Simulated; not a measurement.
**GeH4S4: a spread of methods and bases**

Aim: run GeH4S4 under a spread of inputs, and see what each costs and gives.

Computed with an electronic-structure code, Gaussian basis. Level: the settings change from run to run.

## Step 1: The geometry

The structure was relaxed beforehand with PBE0-D4 in a triple-zeta def2 set.

9 atoms, charge 0, spin multiplicity 1.

Atoms are counted from 1 here; the program's logs count them from 0.

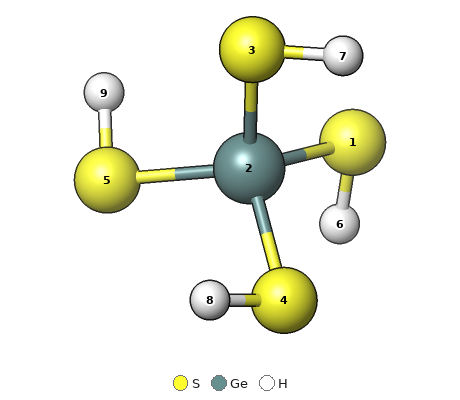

The geometry (sulfur yellow, germanium teal, hydrogen white); atoms are numbered from 1 in the order of the file.

Coordinates:

```xyz
9
GeH4S4
S    -0.6914    1.0804   -1.7993
Ge    0.0099   -0.0052   -0.0019
S     2.2198    0.1255    0.0069
S    -0.7976   -2.0620   -0.1374
S    -0.6914    0.8354    1.9223
H    -1.9804    0.7605   -1.5879
H     2.3326   -0.3422   -1.2490
H    -0.3102   -2.4186    1.0642
H    -0.0028    1.9799    1.7652
```

## Step 2: wB97M-V/aug-cc-pVDZ

Set apart from the defaults: unrestricted orbitals.

in.yaml

```yaml
crystal:
  periodic: [false, false, false]
  atoms:
    - {symbol: S, position_ang: [-0.691382, 1.080362, -1.799331]}
    - {symbol: Ge, position_ang: [0.009874, -0.005206, -0.001892]}
    - {symbol: S, position_ang: [2.219820, 0.125526, 0.006874]}
    - {symbol: S, position_ang: [-0.797642, -2.062043, -0.137415]}
    - {symbol: S, position_ang: [-0.691393, 0.835429, 1.922316]}
    - {symbol: H, position_ang: [-1.980422, 0.760485, -1.587902]}
    - {symbol: H, position_ang: [2.332562, -0.342179, -1.248989]}
    - {symbol: H, position_ang: [-0.310157, -2.418638, 1.064187]}
    - {symbol: H, position_ang: [-0.002762, 1.979865, 1.765152]}
basis:
  gaussian: {orbitals: aug-cc-pVDZ}
magnetization: {spin_polarized: true, initial_magnetization: 0}
hamiltonian: {xc: {name: wB97M-V}}
```

Command:

```
> dft run in.yaml --threads 2 --pin off --events-out ev --progress --plain --max-ram 20480MiB --backend cpu
```

The program printed (excerpt; [...] marks lines left out):

```text
Functional definition: wB97M-V
  name "wB97M-V"
  cite "Mardirossian & Head-Gordon, J. Chem. Phys. 144, 214110 (2016) doi:10.1063/1.4952647"
  cite "Becke, J. Chem. Phys. 107, 8554 (1997) doi:10.1063/1.475007"
  cite "Vydrov & Van Voorhis, J. Chem. Phys. 133, 244103 (2010) doi:10.1063/1.3521275"
  # Of w^i u^j: cxij and so on, Table III.
[...]
  gx(w, u) = 1 - cx + cx01*u + cx10*w
  gss(w, u) = css00 + css04*u^4 + css10*w + css20*w^2 + css43*w^4*u^3
  gos(w, u) = cos00 + cos10*w + (cos20 + cos21*u)*w^2 + (cos60 + cos61*u)*w^6
[...]
      + integral(e_c_pw_mod_opposite_spin*gos(b97_w_opposite, b97_u_opposite)) + vv10(b, c)
1874 factors; integrals over basis functions are off by at most 1.1e-3 eV
635 factors; integrals over basis functions are off by at most 1.7e-5 eV
[...]
mean field -99922.34474913 eV, -3672.0784397327 hartree, gradient 1.2e-5 eV, S^2 0.000000; 0 other end points of the search recorded, 0 dependent functions left out
reference -99922.34484849 eV, -3672.0784433842 hartree; 50, 50 occupied and 130, 130 virtual orbitals, 1874 factors
Total energy: -99922.34484849 eV, -3672.0784433842 hartree
```

It took 36 s on 2 threads of AMD EPYC 7R13, shared host; peak memory 1.6 GiB.

⟨S²⟩ 0.000.

## Step 3: revPBE0/def2-TZVP

Options: charge -1, multiplicity 2, atoms shaken by 0.03 Å, D3(BJ) dispersion, relativity set to scalar.

in.yaml

```yaml
crystal:
  periodic: [false, false, false]
  atoms:
    - {symbol: S, position_ang: [-0.654265, 1.129338, -1.818290]}
    - {symbol: Ge, position_ang: [0.014782, -0.030903, 0.012293]}
    - {symbol: S, position_ang: [2.264819, 0.107618, 0.026545]}
    - {symbol: S, position_ang: [-0.740827, -2.032643, -0.132991]}
    - {symbol: S, position_ang: [-0.707512, 0.825987, 1.913131]}
    - {symbol: H, position_ang: [-1.965841, 0.802035, -1.585218]}
    - {symbol: H, position_ang: [2.288772, -0.344994, -1.257936]}
    - {symbol: H, position_ang: [-0.324242, -2.437700, 1.027444]}
    - {symbol: H, position_ang: [0.005743, 1.976351, 1.771532]}
basis:
  gaussian: {orbitals: def2-TZVP}
total_charge: -1
magnetization: {spin_polarized: true, initial_magnetization: 1}
hamiltonian: {xc: {name: revPBE0}, dispersion: d3bj, pseudopotentials: {relativity: scalar}}
output: {forces: true}
```

Launched as before.

The program printed (excerpt; [...] marks lines left out):

```text
Functional definition: revPBE0
  name "revPBE0"
  cite "Zhang & Yang, Phys. Rev. Lett. 80, 890 (1998) doi:10.1103/PhysRevLett.80.890"
  cite "Adamo & Barone, J. Chem. Phys. 110, 6158 (1999) doi:10.1063/1.478522"
  cite "Perdew, Burke & Ernzerhof, Phys. Rev. Lett. 77, 3865 (1996) doi:10.1103/PhysRevLett.77.3865"
[...]
1661 factors; their error is unknown
[...]
mean field -100490.57097419 eV, -3692.9603683462 hartree, gradient 8.8e-5 eV, S^2 0.754641; 0 other end points of the search recorded, 0 dependent functions left out
[...]
reference -100490.57101234 eV, -3692.9603697479 hartree; 51, 50 occupied and 169, 170 virtual orbitals, 1661 factors
Total energy: -100491.31845753 eV, -3692.9878378520 hartree
Relativity: scalar
Atom 0 at    -0.654265     1.129338    -1.818290 Å, force    -1.226004     0.638352    -1.476935 eV/Å
Atom 1 at     0.014782    -0.030903     0.012293 Å, force     0.773373     1.415223    -0.296296 eV/Å
Atom 2 at     2.264819     0.107618     0.026545 Å, force     1.841880    -0.054677    -0.334997 eV/Å
Atom 3 at    -0.740827    -2.032643    -0.132991 Å, force    -1.727969    -2.603862    -1.428371 eV/Å
Atom 4 at    -0.707512     0.825987     1.913131 Å, force    -0.607345     1.015277     2.110127 eV/Å
Atom 5 at    -1.965841     0.802035    -1.585218 Å, force     0.715696     0.128886    -0.049289 eV/Å
Atom 6 at     2.288772    -0.344994    -1.257936 Å, force    -0.076080     0.173251     0.445688 eV/Å
Atom 7 at    -0.324242    -2.437700     1.027444 Å, force     0.476057    -0.229733     1.169787 eV/Å
Atom 8 at     0.005743     1.976351     1.771532 Å, force    -0.169607    -0.482717    -0.139713 eV/Å
Dipole moment:    -0.081878    -0.149841     0.094445 e Å
```

Wall time 15 s (2 threads of AMD EPYC 7R13, shared host); peak memory 1.2 GiB.

Largest force 3.436 eV/Å, ⟨S²⟩ 0.755.

## Step 4: PBE-QIDH/pcseg-2

Options: finite nuclei, high accuracy.

in.yaml

```yaml
crystal:
  periodic: [false, false, false]
  atoms:
    - {symbol: S, position_ang: [-0.691382, 1.080362, -1.799331]}
    - {symbol: Ge, position_ang: [0.009874, -0.005206, -0.001892]}
    - {symbol: S, position_ang: [2.219820, 0.125526, 0.006874]}
    - {symbol: S, position_ang: [-0.797642, -2.062043, -0.137415]}
    - {symbol: S, position_ang: [-0.691393, 0.835429, 1.922316]}
    - {symbol: H, position_ang: [-1.980422, 0.760485, -1.587902]}
    - {symbol: H, position_ang: [2.332562, -0.342179, -1.248989]}
    - {symbol: H, position_ang: [-0.310157, -2.418638, 1.064187]}
    - {symbol: H, position_ang: [-0.002762, 1.979865, 1.765152]}
basis:
  gaussian: {orbitals: pcseg-2, nuclear_model: gaussian}
hamiltonian: {xc: {name: PBE-QIDH}}
accuracy: high
```

Launched as before.

The program printed (excerpt; [...] marks lines left out):

```text
Functional definition: PBE-QIDH
  name "PBE-QIDH"
  cite "Brémond, Sancho-García, Pérez-Jiménez & Adamo, J. Chem. Phys. 141, 031101 (2014) doi:10.1063/1.4890314"
  cite "Perdew, Burke & Ernzerhof, Phys. Rev. Lett. 77, 3865 (1996) doi:10.1103/PhysRevLett.77.3865"
[...]
4039 factors; integrals over basis functions are off by at most 2.8e-8 eV
[...]
mean field -99880.01973658 eV, -3670.5230242104 hartree, gradient 4.4e-8 eV, S^2 0.000000; 0 other end points of the search recorded, 0 dependent functions left out
29 core orbitals not correlated: weight in the atoms' cores, before any rotation towards them, 1.000 or more for the frozen orbitals, at most 0.000 for the correlated occupied ones
reference -99880.01973787 eV, -3670.5230242578 hartree; 21, 21 occupied and 185, 185 virtual orbitals, 4039 factors
second order -26.80830418 eV of doubles, -0.00000000 eV of singles
Total energy: -99888.95583926 eV, -3670.8514199269 hartree
```

It took 34 s on 2 threads of AMD EPYC 7R13, shared host; peak memory 1.7 GiB.

## Step 5: wB97M-V/pcseg-2

Options: relativity set to scalar, high accuracy.

in.yaml, as its differences from that of step 4:

```diff
@@ -13,4 +13,4 @@
 basis:
-  gaussian: {orbitals: pcseg-2, nuclear_model: gaussian}
-hamiltonian: {xc: {name: PBE-QIDH}}
+  gaussian: {orbitals: pcseg-2}
+hamiltonian: {xc: {name: wB97M-V}, pseudopotentials: {relativity: scalar}}
 accuracy: high
```

Same command.

The program printed (excerpt; [...] marks lines left out):

```text
Functional definition: wB97M-V
  name "wB97M-V"
  cite "Mardirossian & Head-Gordon, J. Chem. Phys. 144, 214110 (2016) doi:10.1063/1.4952647"
  cite "Becke, J. Chem. Phys. 107, 8554 (1997) doi:10.1063/1.475007"
  cite "Vydrov & Van Voorhis, J. Chem. Phys. 133, 244103 (2010) doi:10.1063/1.3521275"
  # Of w^i u^j: cxij and so on, Table III.
[...]
  gx(w, u) = 1 - cx + cx01*u + cx10*w
  gss(w, u) = css00 + css04*u^4 + css10*w + css20*w^2 + css43*w^4*u^3
  gos(w, u) = cos00 + cos10*w + (cos20 + cos21*u)*w^2 + (cos60 + cos61*u)*w^6
[...]
      + integral(e_c_pw_mod_opposite_spin*gos(b97_w_opposite, b97_u_opposite)) + vv10(b, c)
4038 factors; integrals over basis functions are off by at most 1.7e-8 eV
573 factors; integrals over basis functions are off by at most 2.2e-9 eV
[...]
mean field -100500.21481819 eV, -3693.3147730761 hartree, gradient 3.6e-8 eV, S^2 0.000000; 0 other end points of the search recorded, 0 dependent functions left out
reference -100500.21482360 eV, -3693.3147732749 hartree; 50, 50 occupied and 185, 185 virtual orbitals, 4038 factors
Total energy: -100500.21482360 eV, -3693.3147732749 hartree
Relativity: scalar
```

Run time: 1.7 min. Hardware: 2 threads of AMD EPYC 7R13, shared host; peak memory 2.4 GiB.

## Step 6: SPW92/x2c-TZVPPall

Set apart from the defaults: high accuracy.

in.yaml, as its differences from that of step 5:

```diff
@@ -13,4 +13,5 @@
 basis:
-  gaussian: {orbitals: pcseg-2}
-hamiltonian: {xc: {name: wB97M-V}, pseudopotentials: {relativity: scalar}}
+  gaussian: {orbitals: x2c-TZVPPall}
+hamiltonian: {xc: {name: SPW92}}
 accuracy: high
+output: {forces: true}
```

Command:

```
> dft run in.yaml --threads 2 --pin off --events-out ev --progress --plain --max-ram 20480MiB --backend cuda --devices 0, --max-vram 18GiB
```

The program printed (excerpt; [...] marks lines left out):

```text
Functional definition: SPW92
  name "SPW92"
  cite "Dirac, Proc. Camb. Phil. Soc. 26, 376 (1930) doi:10.1017/S0305004100016108"
  cite "Slater, Phys. Rev. 81, 385 (1951) doi:10.1103/PhysRev.81.385"
  cite "Perdew & Wang, Phys. Rev. B 45, 13244 (1992) doi:10.1103/PhysRevB.45.13244"
[...]
4507 factors; integrals over basis functions are off by at most 2.3e-8 eV
[...]
mean field -100401.08211585 eV, -3689.6717134599 hartree, gradient 4.9e-8 eV, S^2 0.000000; 0 other end points of the search recorded, 0 dependent functions left out
[...]
reference -100401.08211938 eV, -3689.6717135894 hartree; 50, 50 occupied and 222, 222 virtual orbitals, 4507 factors
Total energy: -100401.08211938 eV, -3689.6717135894 hartree
Relativity: scalar
Atom 0 at    -0.691382     1.080362    -1.799331 Å, force     0.388797     0.010552     0.028694 eV/Å
Atom 1 at     0.009874    -0.005206    -0.001892 Å, force     0.000039    -0.000029     0.000003 eV/Å
Atom 2 at     2.219820     0.125526     0.006874 Å, force    -0.151145     0.138785     0.331565 eV/Å
Atom 3 at    -0.797642    -2.062043    -0.137415 Å, force    -0.105699     0.213986    -0.308330 eV/Å
Atom 4 at    -0.691393     0.835429     1.922316 Å, force    -0.131935    -0.363343    -0.051919 eV/Å
Atom 5 at    -1.980422     0.760485    -1.587902 Å, force    -0.295704    -0.103556     0.088073 eV/Å
Atom 6 at     2.332562    -0.342179    -1.248989 Å, force    -0.020890    -0.112646    -0.304631 eV/Å
Atom 7 at    -0.310157    -2.418638     1.064187 Å, force     0.132381    -0.040511     0.294563 eV/Å
Atom 8 at    -0.002762     1.979865     1.765152 Å, force     0.184157     0.256761    -0.078018 eV/Å
Dipole moment:    -0.000013     0.000022    -0.000005 e Å
```

Wall time 7 s (1 × H100 (card shared with other runs) with 2 threads of AMD EPYC 7R13, shared host); peak host memory 1.2 GiB.

Largest force 0.390 eV/Å, dipole 0.00 D.

[end of part 1 of 2]
